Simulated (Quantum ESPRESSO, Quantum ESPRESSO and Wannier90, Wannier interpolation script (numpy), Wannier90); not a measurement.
**Spin Hall response of HfC**

How well does HfC turn a charge current into a spin current?

Calculated with Quantum ESPRESSO and Wannier90; PBE, plane waves, spinors with spin–orbit coupling; Wannier interpolation.

## Step 1: Starting point

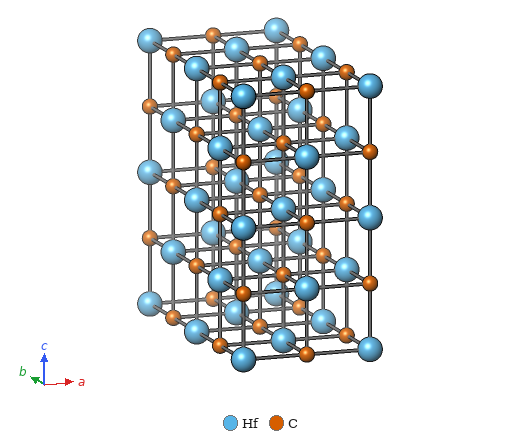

The cell as given, slightly off an axis (hafnium blue, carbon orange). 1×2×2 cells are drawn. This picture shows the conventional cell, with its axes. Some periodic images of atoms are drawn too.

The cell is taken from the Materials Project. The cell comes from a database of computed structures and need not be a phase that has been made.

## Step 2: SCF on spinors

A spin Hall current needs spin–orbit coupling here, so the states are spinors from the start. The run fixes the density and the energy scale for the windows of the Wannier step.

scf.in reads:

```
&control
  calculation = 'scf', prefix = 'w', outdir = './tmp', pseudo_dir = './pseudo'
/
&system
  ibrav = 0, nat = 2, ntyp = 2
  ecutwfc = 70
  occupations = 'smearing', smearing = 'fd', degauss = 0.003675
  nbnd = 37
  noncolin = .true., lspinorb = .true.
/
&electrons
  conv_thr = 1e-09, mixing_beta = 0.4, mixing_mode = 'plain', electron_maxstep = 100
/
CELL_PARAMETERS angstrom
 0.00000000 2.31713884 2.31713884
 2.31713884 0.00000000 2.31713884
 2.31713884 2.31713884 0.00000000
ATOMIC_SPECIES
 Hf 1.0 Hf.upf
 C 1.0 C.upf
ATOMIC_POSITIONS crystal
 Hf 0.00000000 0.00000000 0.00000000
 C 0.50000000 0.50000000 0.50000000
K_POINTS automatic
 8 8 8 0 0 0
```

Started as:

```bash
> OMP_NUM_THREADS=1 mpirun -n 4 pw.x -nk 4 -in scf.in > scf.out
```

The program printed:

```text
[excerpt: banner, timings and solver notes left out]
Program PWSCF v.7.5 starts
     bravais-lattice index     =            0
     lattice parameter (alat)  =       6.1925  a.u.
     unit-cell volume          =     167.9124 (a.u.)^3
     number of atoms/cell      =            2
     number of atomic types    =            2
     number of electrons       =        16.00
     number of Kohn-Sham states=           37
     kinetic-energy cutoff     =      70.0000  Ry
     charge density cutoff     =     280.0000  Ry
     scf convergence threshold =      1.0E-09
     mixing beta               =       0.4000
     number of iterations used =            8  plain     mixing
     Exchange-correlation= PBE
                           (   1   4   3   4   0   0   0)
     Non magnetic calculation with spin-orbit
     celldm(1)=   6.192499  celldm(2)=   0.000000  celldm(3)=   0.000000
     celldm(4)=   0.000000  celldm(5)=   0.000000  celldm(6)=   0.000000
     crystal axes: (cart. coord. in units of alat)
               a(1) = (   0.000000   0.707107   0.707107 )
               a(2) = (   0.707107   0.000000   0.707107 )
               a(3) = (   0.707107   0.707107   0.000000 )
     reciprocal axes: (cart. coord. in units 2 pi/alat)
               b(1) = ( -0.707107  0.707107  0.707107 )
               b(2) = (  0.707107 -0.707107  0.707107 )
               b(3) = (  0.707107  0.707107 -0.707107 )
     PseudoPot. # 1 for Hf read from file:
     ./pseudo/Hf.upf
     Pseudo is Norm-conserving + core correction, Zval = 12.0
     Generated using ONCVPSP code by D. R. Hamann
     PseudoPot. # 2 for C  read from file:
     ./pseudo/C.upf
     Pseudo is Norm-conserving + core correction, Zval =  4.0
     Generated using ONCVPSP code by D. R. Hamann
     atomic species   valence    mass     pseudopotential
     Hf               12.00     1.00000     Hf( 1.00)
     C                 4.00     1.00000     C ( 1.00)
     48 Sym. Ops., with inversion, found
   Cartesian axes
     site n.     atom                  positions (alat units)
         1        Hf     tau(   1) = (   0.0000000   0.0000000   0.0000000  )
         2        C      tau(   2) = (   0.7071068   0.7071068   0.7071068  )
     number of k points=    29  Fermi-Dirac smearing, width (Ry)=  0.0037
                       cart. coord. in units 2pi/alat
        k(    1) = (   0.0000000   0.0000000   0.0000000), wk =   0.0019531
        k(    2) = (   0.0883883   0.0883883  -0.0883883), wk =   0.0156250
[... cut ...]
     5.8893   5.8893  11.8594  11.8594  12.8722  12.8722  13.5181  13.5181
    17.9985  17.9985  20.5700  20.5700  22.2066  22.2066  23.3758  23.3758
    24.4972  24.4972  27.5759  27.5759  28.7779  28.7779  30.7596  30.7596
    32.6413  32.6413  36.7701  36.7701  37.0472
          k = 0.0000-0.3536 0.5303 (  1655 PWs)   bands (ev):
   -45.2154 -45.2154 -19.6623 -19.6623 -12.2058 -12.2058 -11.9576 -11.9576
     6.1188   6.1188  11.2965  11.2965  12.8271  12.8271  13.2741  13.2741
    19.3602  19.3602  19.5880  19.5880  21.9188  21.9188  23.0807  23.0807
    25.3623  25.3623  28.1651  28.1651  29.0428  29.0428  29.6835  29.6835
    32.8160  32.8160  36.0260  36.0260  37.5447
          k =-0.7071 0.1768-0.0000 (  1662 PWs)   bands (ev):
   -45.2112 -45.2112 -19.6766 -19.6766 -12.2307 -12.2307 -11.9851 -11.9851
     5.4615   5.4615  12.7190  12.7190  13.3504  13.3504  13.9001  13.9001
    16.8718  16.8718  21.5289  21.5289  22.0926  22.0926  22.5335  22.5335
    24.4415  24.4415  26.1783  26.1783  28.4406  28.4406  32.1888  32.1888
    33.7440  33.7440  36.2662  36.2662  37.0149
          k =-0.7071 0.3536 0.0000 (  1648 PWs)   bands (ev):
   -45.2112 -45.2112 -19.6766 -19.6766 -12.1867 -12.1867 -12.0401 -12.0401
     5.8769   5.8769  12.5693  12.5693  12.5802  12.5802  13.1475  13.1475
    19.2727  19.2727  19.3363  19.3363  22.4254  22.4254  22.8080  22.8080
    24.0672  24.0672  28.9465  28.9465  29.7408  29.7408  30.1365  30.1365
    32.3435  32.3435  36.5257  36.6117  36.6213
     the Fermi energy is    15.5414 ev
!    total energy              =    -125.25436521 Ry
     estimated scf accuracy    <          1.7E-10 Ry
     smearing contrib. (-TS)   =      -0.00014531 Ry
     internal energy E=F+TS    =    -125.25421990 Ry
     The total energy is F=E-TS. E is the sum of the following terms:
     one-electron contribution =      -9.65613333 Ry
     hartree contribution      =      13.08745731 Ry
     xc contribution           =     -32.97434826 Ry
     ewald contribution        =     -95.71119562 Ry
     convergence has been achieved in  10 iterations
     XML data file, charge density, pseudopotentials, collected wavefunctions
     Called by init_run:
     Called by electrons:
     Called by c_bands:
     Called by *egterg:
     Called by h_psi:
                                        0.00s GPU  (     341 calls)
     General routines
     Parallel routines
=------------------------------------------------------------------------------=
   JOB DONE.
=------------------------------------------------------------------------------=
=------------------------------------------------------------------------------=
   JOB DONE.
=------------------------------------------------------------------------------=
```

The job ended after 22 s (4 MPI ranks of Arm Neoverse V1, shared host).

Read from the output:

```yaml
fermi_energy: 15.54 eV
```

The run, held to time reversal, converged; its Fermi energy lies at 15.54 eV on this program's zero.

## Step 3: Reference path

A path that lies mostly off the mesh serves as the test of the interpolation.

bands.in reads:

```
&control
  calculation = 'bands', prefix = 'w', outdir = './tmp', pseudo_dir = './pseudo', verbosity = 'low'
/
&system
  ibrav = 0, nat = 2, ntyp = 2
  ecutwfc = 70
  occupations = 'smearing', smearing = 'fd', degauss = 0.003675
  nbnd = 37
  noncolin = .true., lspinorb = .true.
/
&electrons
  conv_thr = 1e-09, mixing_beta = 0.4, mixing_mode = 'plain', electron_maxstep = 100, diago_full_acc = .true.
/
CELL_PARAMETERS angstrom
 0.00000000 2.31713884 2.31713884
 2.31713884 0.00000000 2.31713884
 2.31713884 2.31713884 0.00000000
ATOMIC_SPECIES
 Hf 1.0 Hf.upf
 C 1.0 C.upf
ATOMIC_POSITIONS crystal
 Hf 0.00000000 0.00000000 0.00000000
 C 0.50000000 0.50000000 0.50000000
K_POINTS crystal_b
6
 0.00000000 0.00000000 0.00000000 10
 0.50000000 0.00000000 0.50000000 10
 0.62500000 0.25000000 0.62500000 10
 0.37500000 0.37500000 0.75000000 10
 0.00000000 0.00000000 0.00000000 10
 0.50000000 0.50000000 0.50000000 10
```

Started as:

```bash
> OMP_NUM_THREADS=1 mpirun -n 4 pw.x -nk 4 -in bands.in > bands.out
```

The program printed:

```text
[excerpt: banner, timings and solver notes left out]
[banner, memory and clock lines left out]
     bravais-lattice index     =            0
     lattice parameter (alat)  =       6.1925  a.u.
     unit-cell volume          =     167.9124 (a.u.)^3
     number of atoms/cell      =            2
     number of atomic types    =            2
     number of electrons       =        16.00
     number of Kohn-Sham states=           37
     kinetic-energy cutoff     =      70.0000  Ry
     charge density cutoff     =     280.0000  Ry
     Exchange-correlation= PBE
[...]
30.3277  30.3277  37.8412  37.8412  38.8353
          k = 0.3536 0.3536 0.3536 (  1676 PWs)   bands (ev):
   -45.2256 -45.2256 -19.6299 -19.6299 -12.2676 -12.2676 -11.7288 -11.7288
     7.0395   7.0395   9.4047   9.4047  12.5160  12.5160  12.6009  12.6009
    20.9416  20.9416  20.9577  20.9577  21.5416  21.5416  22.1511  22.1511
    27.1448  27.1448  27.1575  27.1575  28.5525  28.5525  29.2766  29.2766
    30.4308  30.4308  38.4380  38.4380  39.0487
     XML data file, pseudopotentials, collected wavefunctions
                                        0.00s GPU  (     593 calls)
                                        0.00s GPU  (     593 calls)
```

Wall time 26 s (4 MPI ranks); 1.8 min of CPU time.

## Step 4: Non-self-consistent run

This interface needs every point of a uniform mesh, without symmetry, and many empty states for the outer window.

nscf.in reads:

```
&control
  calculation = 'nscf', prefix = 'w', outdir = './tmp', pseudo_dir = './pseudo', verbosity = 'low'
/
&system
  ibrav = 0, nat = 2, ntyp = 2
  ecutwfc = 70
  occupations = 'smearing', smearing = 'fd', degauss = 0.003675
  nbnd = 62
  noncolin = .true., lspinorb = .true.
  nosym = .true., noinv = .true.
/
&electrons
  conv_thr = 1e-09, mixing_beta = 0.4, mixing_mode = 'plain', electron_maxstep = 100, diago_full_acc = .true.
/
CELL_PARAMETERS angstrom
 0.00000000 2.31713884 2.31713884
 2.31713884 0.00000000 2.31713884
 2.31713884 2.31713884 0.00000000
ATOMIC_SPECIES
 Hf 1.0 Hf.upf
 C 1.0 C.upf
ATOMIC_POSITIONS crystal
 Hf 0.00000000 0.00000000 0.00000000
 C 0.50000000 0.50000000 0.50000000
K_POINTS crystal
125
 0.0000000000 0.0000000000 0.0000000000 0.00800000
 0.0000000000 0.0000000000 0.2000000000 0.00800000
 0.0000000000 0.0000000000 0.4000000000 0.00800000
 ... (the rest of the uniform mesh)
```

Started as:

```bash
> OMP_NUM_THREADS=1 mpirun -n 4 pw.x -nk 4 -in nscf.in > nscf.out
```

The program printed:

```text
[excerpt: banner, timings and solver notes left out]
[banner, memory and clock lines left out]
     bravais-lattice index     =            0
     lattice parameter (alat)  =       6.1925  a.u.
     unit-cell volume          =     167.9124 (a.u.)^3
     number of atoms/cell      =            2
     number of atomic types    =            2
     number of electrons       =        16.00
     number of Kohn-Sham states=           62
     kinetic-energy cutoff     =      70.0000  Ry
     charge density cutoff     =     280.0000  Ry
[...]
Dense  grid:    13323 G-vectors     FFT dimensions: (  36,  36,  36)
     The potential is recalculated from file :
     ./tmp/w.save/charge-density
     Starting wfcs are   28 randomized atomic wfcs +   34 random wfcs
     Band Structure Calculation
     End of band structure calculation
     Number of k-points >= 100: set verbosity='high' to print the bands.
     the Fermi energy is    15.5277 ev
     (compare with:    15.5414 eV, computed in scf)
     XML data file, pseudopotentials, collected wavefunctions
                                        0.00s GPU  (    1437 calls)
                                        0.00s GPU  (    1437 calls)
```

Elapsed: 2.1 min, on 4 MPI ranks; 8.3 min of CPU time.

## Step 5: The interface to Wannier90

Overlaps between neighbouring points give spreads and the position operator; the spin matrices serve the spin current.

pw2wan.in reads:

```
&inputpp
  outdir = './tmp', prefix = 'w', seedname = 'w'
  write_mmn = .true., write_amn = .true., write_spn = .true., spn_formatted = .true.
/
```

Started as:

```bash
> OMP_NUM_THREADS=1 mpirun -n 4 pw2wannier90.x -in pw2wan.in > pw2wannier90.out
```

The program printed:

```text
[excerpt: banner, timings and solver notes left out]
[banner, memory and clock lines left out]
     Reading nscf_save data
     ./tmp/w.save/
     IMPORTANT: XC functional enforced from input :
     Exchange-correlation= PBE
                           (   1   4   3   4   0   0   0)
     Any further DFT definition will be discarded
     Please, verify this is what you really want
     Reading collected, re-writing distributed wavefunctions
      Spin CASE ( non-collinear )
  Wannier mode is: standalone
  -----------------
  *** Reading nnkp
  -----------------
[...]
0.000000    0.000000    0.000000  1  1  1    1.000000
[... cut ...]
  *** Compute  A projections
  Number of local k points =      125
  AMN calculated
  ---------------
  *** Compute  M
  ---------------
  Number of local k points =      125
  MMN calculated
  ------------------
  *** Compute  Spin
  ------------------
  Number of local k points =      125
  SPIN calculated
  *** Orbital terms are not computed
  *** SHC terms are not computed
  ----------------
  *** Write bands
  ----------------
  *** Plot info is not printed
  *** Parity info is not printed
  ------------
  *** Stop pp
  ------------
     Internal routines:
     Internal routines:
```

Elapsed: 29 s, on 4 MPI ranks; 1.9 min of CPU time.

## Step 6: Wannier90

The subspace is chosen for smoothness across the zone with the frozen states kept; with no localisation steps the functions are the projections of the trial orbitals on that subspace.

w.win reads:

```
num_wann = 26
num_bands = 54
exclude_bands = 1-8
dis_win_max = 56.07
dis_froz_max = 18.54
dis_num_iter = 40
dis_conv_tol = 1e-7
dis_mix_ratio = 0.8
num_iter = 0
conv_tol = 1e-6
conv_window = 4
num_print_cycles = 50
guiding_centres = true
spinors = true
spn_formatted = true
write_u_matrices = true
begin projections
f=0.000000,0.000000,0.000000:s;p;d
f=0.500000,0.500000,0.500000:s;p
end projections
begin unit_cell_cart
ang
 0.00000000 2.31713884 2.31713884
 2.31713884 0.00000000 2.31713884
 2.31713884 2.31713884 0.00000000
end unit_cell_cart
begin atoms_frac
Hf 0.00000000 0.00000000 0.00000000
C 0.50000000 0.50000000 0.50000000
end atoms_frac
mp_grid = 5 5 5
begin kpoints
 0.0000000000 0.0000000000 0.0000000000
 0.0000000000 0.0000000000 0.2000000000
 0.0000000000 0.0000000000 0.4000000000
 ... (the rest of the uniform mesh)
end kpoints
```

Started as:

```bash
> OMP_NUM_THREADS=1 mpirun -n 4 wannier90.x w > wannier90.out
```

The program printed:

```text
[excerpt: banners, tables of k-points and intermediate centres left out]
                                    SYSTEM
                                    ------
                              Lattice Vectors (Ang)
                    a_1     0.000000   2.317139   2.317139
                    a_2     2.317139   0.000000   2.317139
                    a_3     2.317139   2.317139   0.000000
                   Unit Cell Volume:      24.88205  (Ang^3)
                        Reciprocal-Space Vectors (Ang^-1)
                    b_1    -1.355807   1.355807   1.355807
                    b_2     1.355807  -1.355807   1.355807
                    b_3     1.355807   1.355807  -1.355807
 *----------------------------------------------------------------------------*
 |   Site       Fractional Coordinate          Cartesian Coordinate (Ang)     |
 +----------------------------------------------------------------------------+
 | hf   1   0.00000   0.00000   0.00000   |    0.00000   0.00000   0.00000    |
 | c    1   0.50000   0.50000   0.50000   |    2.31714   2.31714   2.31714    |
 *----------------------------------------------------------------------------*
                                ------------
                                K-POINT GRID
[... cut ...]
  WF centre and spread    8  ( -0.000000, -0.000000,  0.000000 )     2.47416172
  WF centre and spread    9  ( -0.000000,  0.000000, -0.000000 )     1.05052755
  WF centre and spread   10  (  0.000000,  0.000000, -0.000000 )     1.05052755
  WF centre and spread   11  (  0.000000, -0.000000,  0.000000 )     1.43852791
  WF centre and spread   12  (  0.000000, -0.000000,  0.000000 )     1.43852791
  WF centre and spread   13  ( -0.000000,  0.000000, -0.000000 )     1.43852791
  WF centre and spread   14  ( -0.000000, -0.000000,  0.000000 )     1.43852791
  WF centre and spread   15  (  0.000000,  0.000000, -0.000000 )     1.05052765
  WF centre and spread   16  ( -0.000000,  0.000000,  0.000000 )     1.05052765
  WF centre and spread   17  ( -0.000000,  0.000000,  0.000000 )     1.43853129
  WF centre and spread   18  (  0.000000, -0.000000, -0.000000 )     1.43853129
  WF centre and spread   19  (  2.317139,  2.317139,  2.317139 )     0.74644992
  WF centre and spread   20  (  2.317139,  2.317139,  2.317139 )     0.74644992
  WF centre and spread   21  (  2.317139,  2.317139,  2.317139 )     0.71045417
  WF centre and spread   22  (  2.317139,  2.317139,  2.317139 )     0.71045417
  WF centre and spread   23  (  2.317139,  2.317139,  2.317139 )     0.71045425
  WF centre and spread   24  (  2.317139,  2.317139,  2.317139 )     0.71045425
  WF centre and spread   25  (  2.317139,  2.317139,  2.317139 )     0.71045425
  WF centre and spread   26  (  2.317139,  2.317139,  2.317139 )     0.71045425
  Sum of centres and spreads ( 18.537111, 18.537111, 18.537111 )    38.05463764
         Spreads (Ang^2)       Omega I      =    21.385474762
        ================       Omega D      =     0.001195489
                               Omega OD     =    16.667967385
    Final Spread (Ang^2)       Omega Total  =    38.054637637
 Writing checkpoint file w.chk... done
 *---------------------------------------------------------------------------*
 |                               PLOTTING                                    |
 *---------------------------------------------------------------------------*
 *===========================================================================*
 *===========================================================================*
 All done: wannier90 exiting
```

Wannier90's subspace iteration was stopped at its cap, which is common practice; the check of the interpolation is the first test of the model.

This step gave:

```
gauge-invariant spread : 21.39 Å²
diagonal spread        : 0.001195 Å²
off-diagonal spread    : 16.67 Å²
total spread           : 38.05 Å²
```

(Continued in part 2 of 2.)

[Logs and program files are shortened in this print: banners, set-up blocks, solver, clock and traceback lines can be left out without a mark of their own.]

[Logs are printed without paths, hosts, clocks, repeated set-up lines and the standing remarks that a program may print on its own settings, such as how far it seeks lower states.]

[Hosts, paths, dates, database ids (printed as entryN), source tags and the programs' standing remarks are cut or masked in the printed files.]

[Where a cell is said to come from a database of computed structures, the database is the Materials Project.]

[Lattice constants of own cells that a recipe calls measured were typed without a cited source.]
